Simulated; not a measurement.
# Al16O: geometry relaxation (part 1 of 2)

- system: Al16O (slab, 17 atoms in the cell)
- method: DFT PBE, scalar-relativistic, plane waves, PAW, PAW set soft_1, no spin polarisation

The structure derives from an entry of the Crystallography Open Database. The input holds or restrains some coordinates. Forces given for the steps count only the free coordinates.

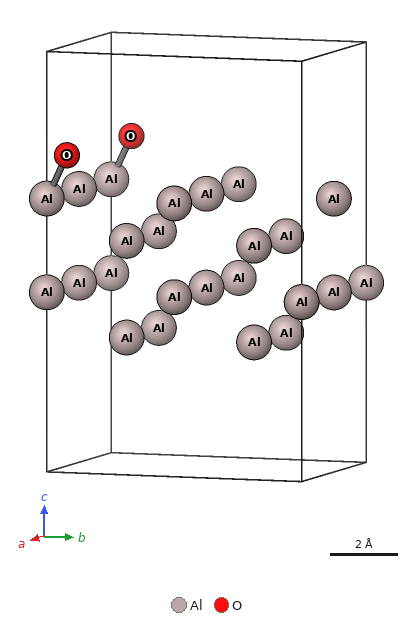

Fig. 1: The input geometry (ball-and-stick view of the cell of the calculation, with the vacuum cut short, seen slightly off an axis). An atom can appear more than once, as a periodic image.

### The input
```yaml
crystal:
  lattice:
    - [5.7135165838, 0.0, 0.0]
    - [0.0, 8.0801326417, 0.0]
    - [0.0, 0.0, 19.7432787023]
  atoms:
    - { symbol: Al, position: [0.25, 0.25, 0.2026005944] }
    - { symbol: Al, position: [0.25, 0.75, 0.2026005944] }
    - { symbol: Al, position: [0.75, 0.25, 0.2026005944] }
    - { symbol: Al, position: [0.75, 0.75, 0.2026005944] }
    - { symbol: Al, position: [0.0, 0.0, 0.2749482104] }
    - { symbol: Al, position: [0.0, 0.5, 0.2749482104] }
    - { symbol: Al, position: [0.5, 0.0, 0.2749482104] }
    - { symbol: Al, position: [0.5, 0.5, 0.2749482104] }
    - { symbol: Al, position: [0.25, 0.25, 0.3495466405] }
    - { symbol: Al, position: [0.25, 0.75, 0.3495466405] }
    - { symbol: Al, position: [0.75, 0.25, 0.3495466405] }
    - { symbol: Al, position: [0.75, 0.75, 0.3495466405] }
    - { symbol: Al, position: [0.0, 0.0, 0.4175232912] }
    - { symbol: Al, position: [0.0, 0.5, 0.4175232912] }
    - { symbol: Al, position: [0.5, 0.0, 0.4175232912] }
    - { symbol: Al, position: [0.5, 0.5, 0.4175232912] }
    - { symbol: O, position: [0.0833333333, 0.1, 0.4872658232] }
basis:
  ecutwfc: 420
kpoints:
  mp_grid: { grid: [5, 4, 1] }
hamiltonian:
  xc: pbe
  pseudopotentials: { kind: paw, paw: { folder: soft_1 } }
scf:
  occupations: { method: gaussian, width: 0.1 }
output:
  forces: true
  eigenvalues: true
  write_density: true
  write_potential: true
  elf: true
  volumetric_format: npy
relax:
  adjacent_minimum: "off"
  f_tol: 0.025
  max_steps: 16
  constraints:
    - { sites: [0, 1, 2, 3, 4, 5, 6, 7, 8, 9, 10, 11, 12, 13, 14, 15] }
    - { sites: [16], fix: xy }
efield:
  axis: 3
  dipole_correction: true
  ramp_width: 0.04
```

Hardware: 2 threads of Intel Xeon (Granite Rapids), 32 GiB of memory available, shared host.

Command:
```bash
dft run input.yaml --threads 2 --pin off --max-ram 6144MiB --backend cpu --events-out ev --progress --plain --runs-dir out
```

### Output
```
Engine: dft, x86_64-unknown-linux-gnu
Pseudopotentials: kind: paw
Pseudopotential: Al, paw, valence charge 3, recommended cutoff 420 eV (normal), [file]
Pseudopotential: O, paw, valence charge 6, recommended cutoff 420 eV (normal), [file]
Functional definition: PBE
  parameter kappa = 0.804
  parameter beta = 0.06672455060314922
  exchange = pbe_x(kappa = kappa, mu = beta*pi^2/3)
  correlation = pbe_c(beta = beta)
Crystal: 17 atoms, lattice volume = 911.468 Å³
Basis set: ecut = 420 eV, 17897 PW (Γ), exchange–correlation on 80×120×270 points (8 copies of the dense FFT grid, shifted against one another)
Bands: 44, of which v1, the nominal top of the filled ones, is band 27 counted from 1 (26 counted from 0)
Symmetry: 1 space group operations
Space group: P1 (ITA 1), of the structure as read, at distance tolerance 9.7e-5 Å
k-points: 11 of 20 (time reversal used)
Non-local potential: Al, projectors of the file, l = 0: 2, l = 1: 2, l = 2: 1
Non-local potential: O, projectors of the file, l = 0: 2, l = 1: 2, l = 2: 1
PAW form: soft (Blöchl's): semilocal exchange-correlation on the pseudo side does not see the compensation charge
PAW one-centre angular grid: Al, 110 points (default); XC on 64 Gauss nodes
PAW one-centre angular grid: O, 110 points (default); XC on 64 Gauss nodes
Initial density: superposition of atomic densities (neutral atoms: chi_scale 0, normalization atom)
Initial wavefunctions: pseudopotential atomic-orbital guess
Functional: x = pbe(κ = 0.804, μ = 0.2195149727645171), c = pbe(β = 0.06672455060314922)
SCF iter   1: F=—  HF=-9167.469031 eV  |F-HF|=—  |Δ(HF+E_count)|=         —  Δρ=3.67e-2  dr2=2.77e1  ethr=3.10e-3  p=0.000 e·Å  D=5.73e-8 V/Å  ΔV_dip=-0.00 eV  dr2_dipole=2.68e0  V_vac-E_F(+/−)=6.37/6.37 eV  ⟨swp⟩=9.6  Hψ=3013  notcnv=0  defer=1
efield: sawtooth ramp at fractional position 0.8249 (placed from the atoms, in the widest stretch of the axis that holds none; the zero of the levels goes with the place), width 0.0400; the density the first Hamiltonian is built on has a dipole p = 0.000 e·Å; the dipole correction subtracts the counter field D = 5.73e-8 V/Å, which shifts the + side's vacuum level by -0.00 eV against the − side's; the planar-averaged density in the ramp window peaks in size at 1.3e-7 e/Å³
preconditioner: auto → LDOS  [metal: Δε(μ)=0.131 eV  Ē_g=6.420 eV  σ=0.100 eV  W_gap=0.49  n_scr=84 (ndim 8)  ℏωp=8.9 eV  f_vac=0.517  D(μ)=7.18/eV (n_scr^D=22)  β→1.0]
SCF iter   2: F=—  HF=-9171.760090 eV  |F-HF|=—  |Δ(HF+E_count)|=    4.29e0  Δρ=9.81e-2  dr2=1.94e2  ethr=3.10e-3  p=-0.459 e·Å  D=-9.12e-2 V/Å  ΔV_dip=1.80 eV  dr2_dipole=2.97e1  V_vac-E_F(+/−)=4.96/3.16 eV  ⟨swp⟩=4.9  Hψ=1476  notcnv=0  defer=85  recentre
SCF iter   3: F=—  HF=-9163.619138 eV  |F-HF|=—  |Δ(HF+E_count)|=    8.14e0  Δρ=2.32e-2  dr2=1.17e1  ethr=3.10e-3  p=-0.008 e·Å  D=-1.66e-3 V/Å  ΔV_dip=0.03 eV  dr2_dipole=2.17e0  V_vac-E_F(+/−)=5.34/5.31 eV  ⟨swp⟩=3.7  Hψ=1385  notcnv=0  defer=93
SCF iter   4: F=—  HF=-9161.937519 eV  |F-HF|=—  |Δ(HF+E_count)|=    1.68e0  Δρ=1.07e-2  dr2=3.06e0  ethr=3.10e-3  p=-0.163 e·Å  D=-3.24e-2 V/Å  ΔV_dip=0.64 eV  dr2_dipole=4.21e-1  V_vac-E_F(+/−)=5.02/4.38 eV  ⟨swp⟩=2.3  Hψ=972  notcnv=0  defer=91
SCF iter   5: F=—  HF=-9161.546864 eV  |F-HF|=—  |Δ(HF+E_count)|=   3.91e-1  Δρ=4.91e-3  dr2=8.57e-1  ethr=3.10e-3  p=-0.233 e·Å  D=-4.62e-2 V/Å  ΔV_dip=0.91 eV  dr2_dipole=1.60e-1  V_vac-E_F(+/−)=5.16/4.25 eV  ⟨swp⟩=1.8  Hψ=507  notcnv=0  defer=89
SCF iter   6: F=—  HF=-9161.424218 eV  |F-HF|=—  |Δ(HF+E_count)|=   1.23e-1  Δρ=1.05e-3  dr2=3.02e-2  ethr=1.59e-3  p=-0.348 e·Å  D=-6.91e-2 V/Å  ΔV_dip=1.36 eV  dr2_dipole=1.04e-2  V_vac-E_F(+/−)=5.49/4.13 eV  ⟨swp⟩=2.4  Hψ=591  notcnv=0  defer=87
SCF iter   7: F=—  HF=-9161.427160 eV  |F-HF|=—  |Δ(HF+E_count)|=   2.94e-3  Δρ=1.03e-3  dr2=2.22e-2  ethr=5.60e-5  p=-0.341 e·Å  D=-6.77e-2 V/Å  ΔV_dip=1.34 eV  dr2_dipole=1.17e-3  V_vac-E_F(+/−)=5.47/4.14 eV  ⟨swp⟩=2.2  Hψ=649  notcnv=0  defer=87
SCF iter   8: F=—  HF=-9161.424723 eV  |F-HF|=—  |Δ(HF+E_count)|=   2.44e-3  Δρ=1.61e-4  dr2=2.68e-4  ethr=4.10e-5  p=-0.335 e·Å  D=-6.65e-2 V/Å  ΔV_dip=1.31 eV  dr2_dipole=6.43e-5  V_vac-E_F(+/−)=5.45/4.14 eV  ⟨swp⟩=2.1  Hψ=501  notcnv=0  defer=87
SCF iter   9: F=—  HF=-9161.424585 eV  |F-HF|=—  |Δ(HF+E_count)|=   1.37e-4  Δρ=3.50e-5  dr2=1.38e-5  ethr=4.97e-7  p=-0.333 e·Å  D=-6.61e-2 V/Å  ΔV_dip=1.30 eV  dr2_dipole=4.09e-8  V_vac-E_F(+/−)=5.44/4.14 eV  ⟨swp⟩=2.2  Hψ=738  notcnv=0  defer=87
SCF iter  10: F=-9161.424592 eV  HF=-9161.424593 eV  |F-HF|=4.55e-7  |Δ(HF+E_count)|=   7.53e-6  Δρ=7.64e-6  dr2=1.63e-6  ethr=2.56e-8  p=-0.333 e·Å  D=-6.61e-2 V/Å  ΔV_dip=1.30 eV  dr2_dipole=2.35e-10  V_vac-E_F(+/−)=5.44/4.14 eV  ⟨swp⟩=33.7  Hψ=5986  notcnv=0
SCF 1 converged in 10 iterations: F = -9161.424592 eV  dr2 = 1.63e-6
  greatest PAW one-centre occupation: 0.875 electrons in one spin orbital (limit 2), on the O atom at site 16 (counted from 0), in its partial waves of l = 0
relax step   1: F+E_penalty+E_count = -9161.42459237 eV  Δ(F+E_penalty+E_count) = +0.000e0 eV  max|allowed force component| = 4.027e-2 eV/Å  Δτ_max = 0.0000 Å  (10 SCF iters, dr2 threshold 1.56e-5 eV, accepted)
Initial density: handed on by an earlier stage of this run
Initial wavefunctions: those handed on with the density
iter 1 solved again at ethr=2.66e-8 eV; its pass at ethr=3.10e-3 eV (dr2=1.44e-5 eV) is discarded
SCF iter   1: F=—  HF=-9161.424698 eV  |F-HF|=—  |Δ(HF+E_count)|=         —  Δρ=3.56e-5  dr2=1.30e-5  ethr=2.66e-8  p=-0.333 e·Å  D=-6.61e-2 V/Å  ΔV_dip=1.30 eV  dr2_dipole=1.91e-7  V_vac-E_F(+/−)=5.44/4.14 eV  ⟨swp⟩=2.0  Hψ=1283  notcnv=0
efield: sawtooth ramp at fractional position 0.8249 (handed on by an earlier solve), width 0.0400; the density the first Hamiltonian is built on has a dipole p = -0.333 e·Å; the dipole correction subtracts the counter field D = -6.61e-2 V/Å, which shifts the + side's vacuum level by +1.30 eV against the − side's; the planar-averaged density in the ramp window peaks in size at 1.2e-6 e/Å³
preconditioner: auto → LDOS  [metal: Δε(μ)=0.053 eV  Ē_g=5.812 eV  σ=0.100 eV  W_gap=0.29  n_scr=84 (ndim 8)  ℏωp=8.9 eV  f_vac=0.541  D(μ)=4.66/eV (n_scr^D=12)  β→1.0]
SCF iter   2: F=—  HF=-9161.424618 eV  |F-HF|=—  |Δ(HF+E_count)|=   8.00e-5  Δρ=3.17e-5  dr2=1.10e-5  ethr=2.40e-8  p=-0.332 e·Å  D=-6.60e-2 V/Å  ΔV_dip=1.30 eV  dr2_dipole=3.98e-7  V_vac-E_F(+/−)=5.44/4.14 eV  ⟨swp⟩=2.0  Hψ=694  notcnv=0
SCF iter   3: F=—  HF=-9161.424620 eV  |F-HF|=—  |Δ(HF+E_count)|=   2.17e-6  Δρ=5.16e-6  dr2=3.20e-7  ethr=2.04e-8  p=-0.333 e·Å  D=-6.60e-2 V/Å  ΔV_dip=1.30 eV  dr2_dipole=1.70e-8  V_vac-E_F(+/−)=5.44/4.14 eV  ⟨swp⟩=2.0  Hψ=685  notcnv=0
SCF iter   4: F=-9161.424620 eV  HF=-9161.424620 eV  |F-HF|=4.54e-8  |Δ(HF+E_count)|=   1.48e-9  Δρ=6.70e-7  dr2=5.99e-9  ethr=1.85e-10  p=-0.333 e·Å  D=-6.60e-2 V/Å  ΔV_dip=1.30 eV  dr2_dipole=9.77e-11  V_vac-E_F(+/−)=5.44/4.14 eV  ⟨swp⟩=14.6  Hψ=3670  notcnv=0
SCF 2 converged in 4 iterations: F = -9161.424620 eV  dr2 = 5.99e-9
relax step   2: F+E_penalty+E_count = -9161.42461983 eV  Δ(F+E_penalty+E_count) = -2.746e-5 eV  max|allowed force component| = 2.253e-2 eV/Å  Δτ_max = 0.0008 Å  (4 SCF iters, accepted)
```

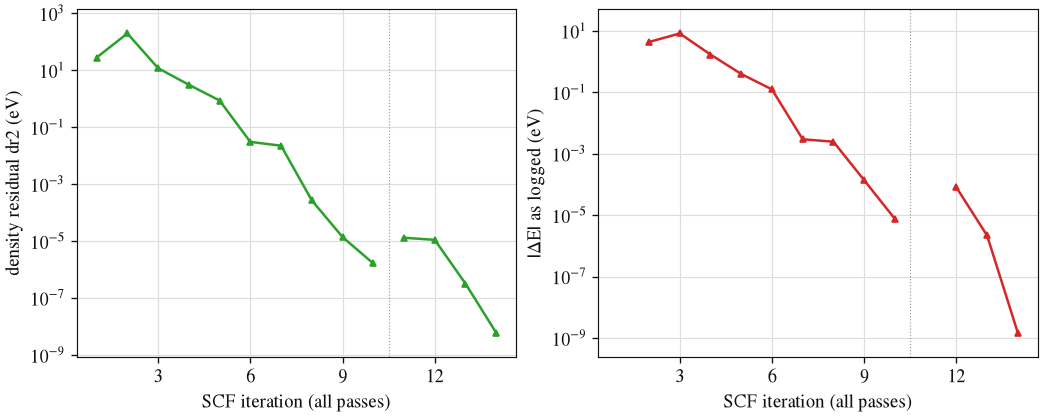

Fig. 2: Convergence of the self-consistent field: density residual dr2 and size of the energy change against the SCF iteration. The dotted lines part the SCF passes of the relaxation: geometry steps, rejected trials and re-solves on a re-selected basis. The passes take 10 and 4 iterations.

```
WARN: The output density's exchange-correlation potential varies sharply where the density is thin. Do not read a vacuum level from v_tot or v_xc, or from such a field of the output density. On a cell that repeats whose density bears no net charge and no dipole along the vacuum's axis use v_es (v_loc + v_h of the components); under efield.dipole_correction with no amplitude use v_es + v_field, which holds any external_charges[].barrier, or the levels of the report's work_function block, which leave it out; under a non-zero efield.amplitude the vacuum is tilted and has no level; on a cell that repeats and bears such a dipole with no correction it is tilted too, and efield.dipole_correction with no amplitude gives each side of its ramp a level where efield: is served; in a cell that repeats whose density bears a net charge (total_charge, or a fill off its count) it is curved and has none; of a slab under crystal.periodic whose density bears no net charge use v_es, which has a level on each side, short of where the two are joined; of another it falls or rises all the way out and has none; of a slab beside external_charges read slab_vacuum_level instead, which it has where they leave it neutral. The grid or the basis barely resolves most such structure, and the values can differ between equally converged runs; as a rule a tighter scf.convergence.dr2_threshold does not remove it. Where the density itself ripples (under the LDA too) a higher basis.ecutwfc lessens it. The files hold the spikes' plane waves up to the density's cutoff. Files: v_tot_of_output_density and the like, and their columns of v_z.tsv (output.write_potential); v_xc_of_output_density and the like, and their columns of v_comp_z.tsv (output.write_potential_components). Measured: with its Gaussian average of σ = 0.25 Å subtracted twice, the exchange-correlation potential is over 0.1 eV at 33 of the grid points where the equally averaged density (valence and model cores) is under 1e-3 e/Å³, and 0.222 eV at the most among them, at an averaged density of 1.5e-7 e/Å³. The input density's (outcome.potential() and, of a run that writes arrays, v_tot and v_xc) is over 0.1 eV, so measured, at 7 points of its own thin density, 0.110 eV at the most. See output.write_potential in the manual, Limitations
SCF converged after 4 iterations
Free energy (F): -9161.424620 eV
Harris-Foulkes:  -9161.424620 eV  (|F-HF|=4.54e-8)
Internal energy: -9161.401340 eV  (E = F + TS)
E sigma→0 (E₀):  -9161.412980 eV
Entropy (-TS):   -0.023280 eV (-1.369 meV/atom)
Fermi energy:    -0.964091 eV
Dipole field:    D = -0.066024 V/Å  (p = -0.332569 e·Å, saw-weighted, corrected)
Work function:   Φ+ = 5.4404 eV   Φ− = 4.1368 eV
Levels:          The Fermi level and band energies are counted from a zero that moves with the ramp; work functions are not
```

Timing: the PBE relaxation behind this (17 atoms in its input) took 30 s on 2 threads of Intel Xeon 6975P-C (Granite Rapids). The machine was shared, and the program was a development build.
